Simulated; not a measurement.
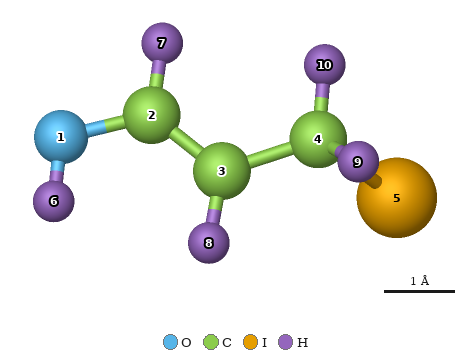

Figure 1. The starting structure (ball-and-stick view, seen at a tilt; atoms are numbered from 1 in the order of the input).

**C3H5IO: molecular dynamics**

C3H5IO, computed with RKS r2SCAN-d4/def2-SVP.

The geometry comes from this level: PBE0-D4/def2-TZVP. Figures and captions count atoms from 1; the log counts them from 0 in places.

### Input file
```yaml
crystal:
  periodic: [false, false, false]
  atoms:
    - {symbol: O, position_ang: [-0.466251, 0.673663, 2.237073]}
    - {symbol: C, position_ang: [0.176575, 0.260832, 1.130586]}
    - {symbol: C, position_ang: [-0.378087, -0.106658, -0.024392]}
    - {symbol: C, position_ang: [0.424138, -0.547876, -1.168574]}
    - {symbol: I, position_ang: [0.440129, 0.918120, -2.794327]}
    - {symbol: H, position_ang: [-1.415124, 0.692004, 2.072013]}
    - {symbol: H, position_ang: [1.251574, 0.254072, 1.279635]}
    - {symbol: H, position_ang: [-1.458205, -0.071154, -0.145067]}
    - {symbol: H, position_ang: [0.034377, -1.435492, -1.659885]}
    - {symbol: H, position_ang: [1.474072, -0.688709, -0.924064]}
basis:
  gaussian: {orbitals: def2-SVP}
hamiltonian: {xc: {name: r2SCAN}, dispersion: d4}
md: {timestep: 2 fs, n_steps: 30, ensemble: nvt_nose_hoover, temperature: 500, initial_velocities: maxwell_boltzmann, seed: 668}
```

Hardware: 4 threads of AMD EPYC, 15 GiB of memory available, shared host.

Command:
```bash
dft run in.yaml --threads 4 --pin off --events-out ev --progress --plain --max-ram 10444MiB
```

### The program's output
```
Functional definition: r2SCAN
  name "r2SCAN"
  cite "Furness, Kaplan, Ning, Perdew & Sun, J. Phys. Chem. Lett. 11, 8208 (2020) doi:10.1021/acs.jpclett.0c02405"
  cite "Furness, Kaplan, Ning, Perdew & Sun, J. Phys. Chem. Lett. 11, 9248 (2020) doi:10.1021/acs.jpclett.0c03077"
  parent r2scan
  parameter k0 = 0.174
  parameter k1 = 0.065
  parameter a1 = 4.9479
  exchange = r2scan_x(k0 = k0, k1 = k1, a1 = a1)
  correlation = r2scan_c
1223 factors; their error is unknown
mean field evaluation 1: about -13327.6822 eV, gradient 5.7e1 eV
mean field evaluation 2: about -13317.3986 eV, gradient 8.2e1 eV
mean field evaluation 4: about -13335.8983 eV, gradient 6.9e0 eV
mean field evaluation 8: about -13336.0235 eV, gradient 1.7e-1 eV
mean field evaluation 16: about -13335.9775 eV, gradient 2.0e-4 eV
mean field -13335.97754001 eV, -490.0881351453 hartree, gradient 1.5e-5 eV, S^2 0.000000; 0 other end points of the search recorded, 0 dependent functions left out
the calculation of the forces begins
reference -13335.97754883 eV, -490.0881354691 hartree; 28, 28 occupied and 79, 79 virtual orbitals, 1223 factors
md step     0: t =     0.00 fs  T =   500.0 K  F+E_penalty+E_count = -13336.03077977 eV  E_kin = 0.517040 eV  conserved = -13335.51373977 eV  (29 SCF iters)
these checks for a lower state are left out or cut short: starts, cluster_reference, orbital_swaps, neighbouring_geometries, increment
1223 factors; their error is unknown
mean field -13335.76797997 eV, -490.0804339558 hartree, gradient 1.8e-5 eV, S^2 0.000000; 0 other end points of the search recorded, 0 dependent functions left out
the calculation of the forces begins
reference -13335.76798875 eV, -490.0804342783 hartree; 28, 28 occupied and 79, 79 virtual orbitals, 1223 factors
md step     1: t =     2.00 fs  T =   343.9 K  F+E_penalty+E_count = -13335.82144958 eV  E_kin = 0.355599 eV  conserved = -13335.46586126 eV  (30 SCF iters, 3 dispersion substeps)
[... from here on the SCF iterations and repeated set-up lines of each step are left out, up to the last step ...]
md step     2: t =     4.00 fs  T =   223.5 K  F+E_penalty+E_count = -13335.71656029 eV  E_kin = 0.231134 eV  conserved = -13335.48551256 eV  (30 SCF iters, 3 dispersion substeps)
md step     3: t =     6.00 fs  T =    88.9 K  F+E_penalty+E_count = -13335.55447043 eV  E_kin = 0.091912 eV  conserved = -13335.46275113 eV  (31 SCF iters, 3 dispersion substeps)
md step     4: t =     8.00 fs  T =   129.4 K  F+E_penalty+E_count = -13335.62391196 eV  E_kin = 0.133796 eV  conserved = -13335.49046362 eV  (31 SCF iters, 3 dispersion substeps)
md step     5: t =    10.00 fs  T =   223.2 K  F+E_penalty+E_count = -13335.71522817 eV  E_kin = 0.230761 eV  conserved = -13335.48517287 eV  (31 SCF iters, 3 dispersion substeps)
md step     6: t =    12.00 fs  T =   319.6 K  F+E_penalty+E_count = -13335.81079866 eV  E_kin = 0.330474 eV  conserved = -13335.48170107 eV  (31 SCF iters, 3 dispersion substeps)
md step     7: t =    14.00 fs  T =   377.7 K  F+E_penalty+E_count = -13335.88562433 eV  E_kin = 0.390563 eV  conserved = -13335.49740468 eV  (31 SCF iters, 3 dispersion substeps)
md step     8: t =    16.00 fs  T =   311.8 K  F+E_penalty+E_count = -13335.81188680 eV  E_kin = 0.322383 eV  conserved = -13335.49288064 eV  (31 SCF iters, 3 dispersion substeps)
md step     9: t =    18.00 fs  T =   240.2 K  F+E_penalty+E_count = -13335.72407493 eV  E_kin = 0.248343 eV  conserved = -13335.48002440 eV  (32 SCF iters, 3 dispersion substeps)
md step    10: t =    20.00 fs  T =   195.9 K  F+E_penalty+E_count = -13335.68902840 eV  E_kin = 0.202604 eV  conserved = -13335.49153402 eV  (33 SCF iters, 3 dispersion substeps)
md step    11: t =    22.00 fs  T =   154.7 K  F+E_penalty+E_count = -13335.62183655 eV  E_kin = 0.160009 eV  conserved = -13335.46768498 eV  (31 SCF iters, 3 dispersion substeps)
md step    12: t =    24.00 fs  T =   253.2 K  F+E_penalty+E_count = -13335.76508925 eV  E_kin = 0.261830 eV  conserved = -13335.51011017 eV  (31 SCF iters, 3 dispersion substeps)
md step    13: t =    26.00 fs  T =   283.4 K  F+E_penalty+E_count = -13335.76825982 eV  E_kin = 0.293008 eV  conserved = -13335.48352306 eV  (32 SCF iters, 3 dispersion substeps)
md step    14: t =    28.00 fs  T =   349.0 K  F+E_penalty+E_count = -13335.84962946 eV  E_kin = 0.360850 eV  conserved = -13335.49884318 eV  (32 SCF iters, 3 dispersion substeps)
md step    15: t =    30.00 fs  T =   319.7 K  F+E_penalty+E_count = -13335.81789920 eV  E_kin = 0.330559 eV  conserved = -13335.49939518 eV  (31 SCF iters, 3 dispersion substeps)
md step    16: t =    32.00 fs  T =   233.8 K  F+E_penalty+E_count = -13335.71685328 eV  E_kin = 0.241783 eV  conserved = -13335.48886547 eV  (31 SCF iters, 3 dispersion substeps)
md step    17: t =    34.00 fs  T =   221.5 K  F+E_penalty+E_count = -13335.70705119 eV  E_kin = 0.229083 eV  conserved = -13335.49330172 eV  (32 SCF iters, 3 dispersion substeps)
md step    18: t =    36.00 fs  T =   227.2 K  F+E_penalty+E_count = -13335.70451503 eV  E_kin = 0.234924 eV  conserved = -13335.48655313 eV  (30 SCF iters, 3 dispersion substeps)
md step    19: t =    38.00 fs  T =   283.8 K  F+E_penalty+E_count = -13335.77053102 eV  E_kin = 0.293467 eV  conserved = -13335.49600638 eV  (32 SCF iters, 3 dispersion substeps)
md step    20: t =    40.00 fs  T =   313.4 K  F+E_penalty+E_count = -13335.80779786 eV  E_kin = 0.324105 eV  conserved = -13335.50506884 eV  (31 SCF iters, 3 dispersion substeps)
md step    21: t =    42.00 fs  T =   294.4 K  F+E_penalty+E_count = -13335.76344938 eV  E_kin = 0.304413 eV  conserved = -13335.48299978 eV  (31 SCF iters, 3 dispersion substeps)
md step    22: t =    44.00 fs  T =   327.3 K  F+E_penalty+E_count = -13335.81131655 eV  E_kin = 0.338408 eV  conserved = -13335.49963771 eV  (32 SCF iters, 3 dispersion substeps)
md step    23: t =    46.00 fs  T =   303.6 K  F+E_penalty+E_count = -13335.77454582 eV  E_kin = 0.313996 eV  conserved = -13335.49019483 eV  (31 SCF iters, 3 dispersion substeps)
md step    24: t =    48.00 fs  T =   299.0 K  F+E_penalty+E_count = -13335.78413372 eV  E_kin = 0.309207 eV  conserved = -13335.50747055 eV  (31 SCF iters, 3 dispersion substeps)
md step    25: t =    50.00 fs  T =   212.8 K  F+E_penalty+E_count = -13335.67447390 eV  E_kin = 0.220077 eV  conserved = -13335.48950288 eV  (31 SCF iters, 3 dispersion substeps)
md step    26: t =    52.00 fs  T =   163.9 K  F+E_penalty+E_count = -13335.61616024 eV  E_kin = 0.169466 eV  conserved = -13335.48378511 eV  (31 SCF iters, 3 dispersion substeps)
md step    27: t =    54.00 fs  T =   225.1 K  F+E_penalty+E_count = -13335.68754506 eV  E_kin = 0.232791 eV  conserved = -13335.49401642 eV  (31 SCF iters, 3 dispersion substeps)
md step    28: t =    56.00 fs  T =   307.8 K  F+E_penalty+E_count = -13335.77269161 eV  E_kin = 0.318247 eV  conserved = -13335.49681521 eV  (31 SCF iters, 3 dispersion substeps)
md step    29: t =    58.00 fs  T =   397.2 K  F+E_penalty+E_count = -13335.86598194 eV  E_kin = 0.410774 eV  conserved = -13335.50182012 eV  (31 SCF iters, 3 dispersion substeps)
these checks for a lower state are left out or cut short: starts, cluster_reference, orbital_swaps, neighbouring_geometries, increment
1223 factors; their error is unknown
mean field -13335.79524096 eV, -490.0814357786 hartree, gradient 1.6e-5 eV, S^2 0.000000; 0 other end points of the search recorded, 0 dependent functions left out
the calculation of the forces begins
reference -13335.79524974 eV, -490.0814361013 hartree; 28, 28 occupied and 79, 79 virtual orbitals, 1223 factors
1223 factors; their error is unknown
mean field evaluation 256: about -13335.7449 eV, gradient 5.7e0 eV
mean field -13335.79524096 eV, -490.0814357786 hartree, gradient 1.9e-5 eV, S^2 0.000000; 1 other end points of the search recorded, 0 dependent functions left out
the calculation of the forces begins
reference -13335.79524974 eV, -490.0814361013 hartree; 28, 28 occupied and 79, 79 virtual orbitals, 1223 factors
md step    30: t =    60.00 fs  T =   389.9 K  F+E_penalty+E_count = -13335.84799321 eV  E_kin = 0.403140 eV  conserved = -13335.49629542 eV  (31 SCF iters, 3 dispersion substeps)
```

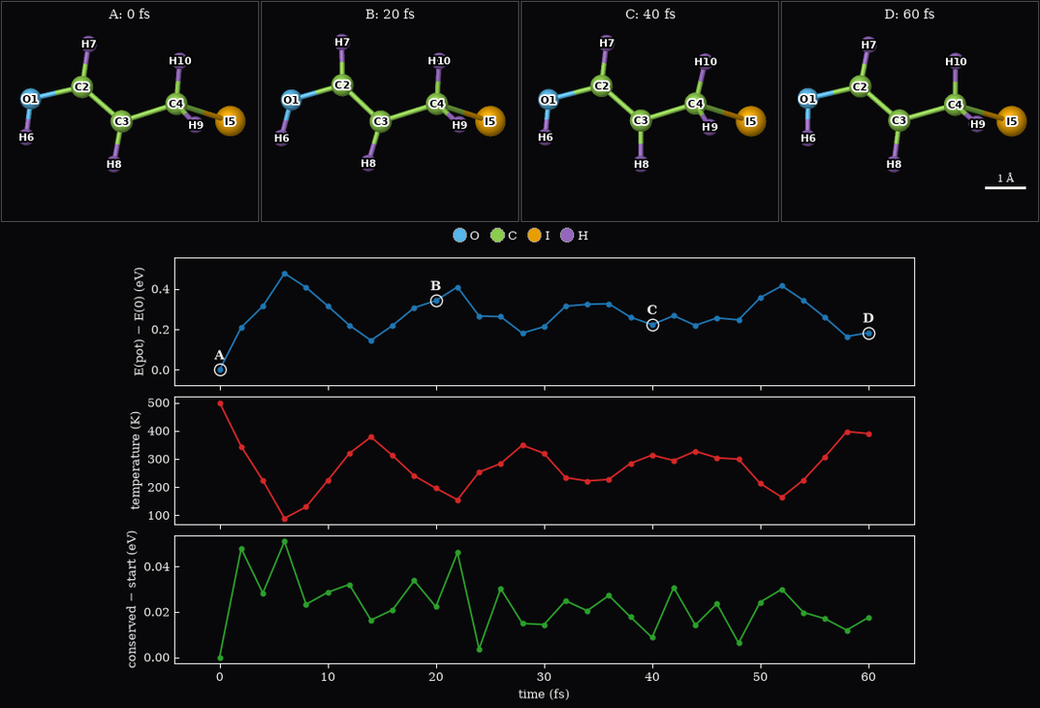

Figure 2. Frames of the molecular dynamics (ball-and-stick, seen on its broad side) above the curves, on which the letters mark them. The trajectory kept here has 31 frames over 60 fs. The temperature starts at 500 K, ranges from 89 to 500 K and averages 283 K over the second half. The potential energy ends 0.183 eV above its first value. The conserved quantity stays within 0.051 eV. After an unweighted best fit of the last frame on the first, the root-mean-square displacement is 0.06 Å.

```
Total energy: -13335.84800199 eV, -490.0833747108 hartree
Atom 0 at    -0.478986     0.712806     2.308320 Å, force    -0.832583    -1.130792    -1.920203 eV/Å
Atom 1 at     0.175281     0.227562     1.192531 Å, force    -0.803961     0.996659     1.525602 eV/Å
Atom 2 at    -0.376656    -0.184154     0.055736 Å, force    -1.362352    -0.433655    -1.710737 eV/Å
Atom 3 at     0.390347    -0.596467    -1.124494 Å, force     1.174417     0.887910     0.940538 eV/Å
Atom 4 at     0.445330     0.930312    -2.821700 Å, force    -0.009621    -0.169056     0.373310 eV/Å
Atom 5 at    -1.435953     0.577209     2.052139 Å, force     1.054219     0.441410     0.777976 eV/Å
Atom 6 at     1.234043     0.267502     1.284791 Å, force     1.232063     0.074896     0.358192 eV/Å
Atom 7 at    -1.464030    -0.178752    -0.121831 Å, force    -0.043721     0.114928     0.450781 eV/Å
Atom 8 at     0.063438    -1.446721    -1.682630 Å, force    -0.558832    -0.795806    -0.315438 eV/Å
Atom 9 at     1.437551    -0.725885    -0.812596 Å, force     0.150370     0.013506    -0.480021 eV/Å
Dipole moment:    -0.224401    -0.314680     0.384936 e Å
```

### Trajectory as extended XYZ (Å, eV, eV/Å), 10 of the 31 frames kept, from step=0 to step=30
```
10
Properties=species:S:1:pos:R:3:forces:R:3 step=0 time_fs=0.0 energy=-13336.03078 temperature=500.0
O    -0.4663    0.6737    2.2371    0.2892   0.0192   0.1401
C     0.1766    0.2608    1.1306   -0.0549   0.2738   0.6922
C    -0.3781   -0.1067   -0.0244   -0.0751  -0.2760  -0.5393
C     0.4241   -0.5479   -1.1686   -0.1561  -0.0046   0.2700
I     0.4401    0.9181   -2.7943    0.0250   0.3555  -0.4377
H    -1.4151    0.6920    2.0720   -0.2673  -0.0108  -0.0874
H     1.2516    0.2541    1.2796    0.3939   0.0023   0.0748
H    -1.4582   -0.0712   -0.1451   -0.3779   0.0143  -0.0403
H     0.0344   -1.4355   -1.6599   -0.1239  -0.3010  -0.1645
H     1.4741   -0.6887   -0.9241    0.3470  -0.0728   0.0922
10
Properties=species:S:1:pos:R:3:forces:R:3 step=3 time_fs=6.0 energy=-13335.55447 temperature=88.9
O    -0.4730    0.6720    2.2484    1.8369  -0.5398  -0.6418
C     0.1666    0.2533    1.1291    3.4101   0.6511   1.3361
C    -0.3458   -0.0813   -0.0334   -2.5536  -0.6227  -0.6744
C     0.4017   -0.5431   -1.1593    0.7330  -0.9499  -0.5953
I     0.4403    0.9177   -2.7933   -0.1716   0.1747  -0.5167
H    -1.3227    0.6506    1.8634   -2.7149   0.3853   0.2990
H     1.3055    0.2310    1.1515   -1.2138   0.2397   0.6505
H    -1.4298   -0.2107   -0.2078   -0.0505   0.4819   0.4326
H    -0.0564   -1.4966   -1.5221    0.6078   0.6023  -0.3344
H     1.4738   -0.6191   -0.9579    0.1167  -0.4226   0.0444
10
Properties=species:S:1:pos:R:3:forces:R:3 step=7 time_fs=14.0 energy=-13335.88562 temperature=377.7
O    -0.4875    0.6559    2.2276    2.1978  -0.0297   0.9135
C     0.2193    0.2657    1.1533   -1.4167   0.0662  -1.3903
C    -0.3795   -0.0679   -0.0460    0.5680  -0.4047   1.8239
C     0.4099   -0.5602   -1.1632    0.6083  -0.5972  -0.2274
I     0.4400    0.9181   -2.7942   -0.0245   0.1946  -0.5413
H    -1.4003    0.7419    2.0351   -1.6293   0.0134  -0.5793
H     1.3132    0.3018    1.3166   -0.4217  -0.0773  -0.0624
H    -1.4907   -0.1732   -0.1081    0.6548   0.3549   0.0398
H     0.0023   -1.4939   -1.5990    0.0942   0.3836  -0.1222
H     1.4986   -0.7074   -0.9672   -0.6309   0.0962   0.1457
10
Properties=species:S:1:pos:R:3:forces:R:3 step=10 time_fs=20.0 energy=-13335.68903 temperature=195.9
O    -0.4885    0.6446    2.2188   -0.7335   0.7870   1.4759
C     0.2223    0.2794    1.1366   -2.2162   0.3113   0.7519
C    -0.3875   -0.0714   -0.0054    1.8240  -1.1577  -1.2765
C     0.4273   -0.5846   -1.1740   -0.7311   0.9765   0.9538
I     0.4396    0.9189   -2.7966    0.2010   0.2735  -0.3049
H    -1.4705    0.7909    2.1708    1.3401  -0.4998  -0.7816
H     1.2481    0.3375    1.4496    0.9805  -0.2932  -0.5594
H    -1.4722   -0.0126   -0.0099   -0.2962  -0.0759  -0.3943
H     0.0665   -1.4249   -1.7507   -0.5441  -0.5300   0.1256
H     1.4667   -0.7840   -0.8976    0.1755   0.2083   0.0095
10
Properties=species:S:1:pos:R:3:forces:R:3 step=13 time_fs=26.0 energy=-13335.76826 temperature=283.4
O    -0.4819    0.6463    2.2397   -2.0553   0.8479   0.3043
C     0.1837    0.3013    1.1426    2.4838  -0.4591   1.4389
C    -0.3586   -0.1042    0.0037   -0.7068  -0.2376  -1.6461
C     0.4255   -0.5930   -1.1646   -0.9321   0.0560   0.1993
I     0.4397    0.9205   -2.7998    0.2558   0.2894  -0.1678
H    -1.4730    0.7319    2.0472    1.8337  -0.2706   0.2382
H     1.3075    0.2768    1.3798   -1.4163  -0.0220  -0.5067
H    -1.4440    0.1138   -0.0393    0.1463  -0.5091  -0.4981
H     0.0123   -1.4189   -1.7974    0.1441   0.3079   0.9879
H     1.4516   -0.7941   -0.8416    0.2467  -0.0027  -0.3498
10
Properties=species:S:1:pos:R:3:forces:R:3 step=17 time_fs=34.0 energy=-13335.70705 temperature=221.5
O    -0.4863    0.6691    2.2813   -1.4327  -0.1824  -1.7292
C     0.1833    0.3008    1.1734    0.3962  -1.2956  -1.5383
C    -0.3436   -0.1434   -0.0210   -1.5552   1.8885   1.8880
C     0.4074   -0.5902   -1.1356    1.1443  -1.1109  -1.0083
I     0.4408    0.9237   -2.8049    0.0297  -0.0580  -0.0799
H    -1.4255    0.6125    1.9164    1.1129   0.3408   1.2973
H     1.2775    0.1965    1.2212   -0.0590   0.3298   0.7704
H    -1.4166    0.0437   -0.2901    0.3730  -0.3244   0.6822
H    -0.0920   -1.4722   -1.5900    0.4254   0.3740  -0.2019
H     1.4831   -0.7954   -0.9431   -0.4346   0.0382  -0.0803
10
Properties=species:S:1:pos:R:3:forces:R:3 step=20 time_fs=40.0 energy=-13335.80780 temperature=313.4
O    -0.4955    0.6858    2.2862    1.8724  -0.4110  -0.9578
C     0.1982    0.2614    1.1587   -1.9530   0.5767   1.6201
C    -0.3666   -0.1230    0.0066    0.9690  -0.2198  -0.9055
C     0.4162   -0.6070   -1.1343    0.3742   0.4944  -0.0111
I     0.4419    0.9261   -2.8091   -0.0951  -0.2771   0.0744
H    -1.4266    0.6154    2.1111   -0.9541  -0.0219  -0.2554
H     1.2586    0.2398    1.3458    0.6187   0.0351   0.0150
H    -1.4066   -0.1222   -0.2990   -0.7059   0.3052   0.8257
H    -0.0785   -1.4787   -1.5246   -0.2263  -0.5294  -0.8697
H     1.4872   -0.8043   -1.0453    0.1001   0.0478   0.4644
10
Properties=species:S:1:pos:R:3:forces:R:3 step=23 time_fs=46.0 energy=-13335.77455 temperature=303.6
O    -0.4886    0.6937    2.2704    2.0034  -0.0204   0.5194
C     0.1778    0.2341    1.1838    0.7606   1.1012   1.5250
C    -0.3766   -0.1067    0.0132    0.2814  -1.4110  -0.8428
C     0.4297   -0.6234   -1.1410   -1.3934  -0.0143  -0.2652
I     0.4427    0.9277   -2.8131    0.0142  -0.2161   0.1039
H    -1.4252    0.6352    2.2765   -1.5955  -0.2729  -0.6693
H     1.2828    0.3073    1.4677   -1.2291  -0.3032  -0.9784
H    -1.4896   -0.2013   -0.0342    0.6885   0.3071  -0.1922
H    -0.0468   -1.5053   -1.6572    0.4179   0.7778   0.4222
H     1.4997   -0.7974   -1.0048    0.0520   0.0517   0.3773
10
Properties=species:S:1:pos:R:3:forces:R:3 step=27 time_fs=54.0 energy=-13335.68755 temperature=225.1
O    -0.4742    0.7038    2.2746    0.5735   0.2621   1.4655
C     0.1478    0.2298    1.2319    2.2569  -0.1735  -2.9154
C    -0.3666   -0.1374    0.0115   -0.9454  -0.5728   1.8645
C     0.4119   -0.6221   -1.1419   -0.1390   0.3956   0.3603
I     0.4440    0.9293   -2.8182    0.1457   0.0124   0.1106
H    -1.4066    0.5918    2.1942   -1.5441  -0.0678  -0.2122
H     1.2518    0.2929    1.3318   -0.3187  -0.0152   0.2538
H    -1.4687   -0.1888    0.1498    0.0841  -0.0296  -1.2341
H     0.0455   -1.4528   -1.7830    0.0166   0.2117   0.8249
H     1.4607   -0.7527   -0.8142   -0.1297  -0.0229  -0.5178
10
Properties=species:S:1:pos:R:3:forces:R:3 step=30 time_fs=60.0 energy=-13335.84799 temperature=389.9
O    -0.4790    0.7128    2.3083   -0.8326  -1.1308  -1.9202
C     0.1753    0.2276    1.1925   -0.8040   0.9967   1.5256
C    -0.3767   -0.1842    0.0557   -1.3624  -0.4337  -1.7107
C     0.3903   -0.5965   -1.1245    1.1744   0.8879   0.9405
I     0.4453    0.9303   -2.8217   -0.0096  -0.1691   0.3733
H    -1.4360    0.5772    2.0521    1.0542   0.4414   0.7780
H     1.2340    0.2675    1.2848    1.2321   0.0749   0.3582
H    -1.4640   -0.1788   -0.1218   -0.0437   0.1149   0.4508
H     0.0634   -1.4467   -1.6826   -0.5588  -0.7958  -0.3154
H     1.4376   -0.7259   -0.8126    0.1504   0.0135  -0.4800
```

### Summary

| quantity | value |
| --- | --- |
| outcome | finished |
| mean temperature over the second half | 283 K |
| trajectory | 30 steps, 60 fs |
| ensemble | nvt_nose_hoover |
| temperature in the input | 500 K |
| time step | 2 fs |
| potential energy (last step) | −13335.8480 eV |
| mean-field energy (last step) | −13335.7952 eV |
| dispersion energy (last step) | −0.0528 eV |
| SCF solution under orbital rotations (last step) | stable |
| largest force (length of the vector) (last step) | 2.379 eV/Å |
| dipole moment (last step) | 2.62 D |
| wall time | 23 s (CPU time 84 s) |
| peak memory | 0.51 GiB |

### Notes

So short a trajectory is not equilibrated. The temperature stays far from the 500 K of the thermostat over the second half: the run isn't equilibrated.
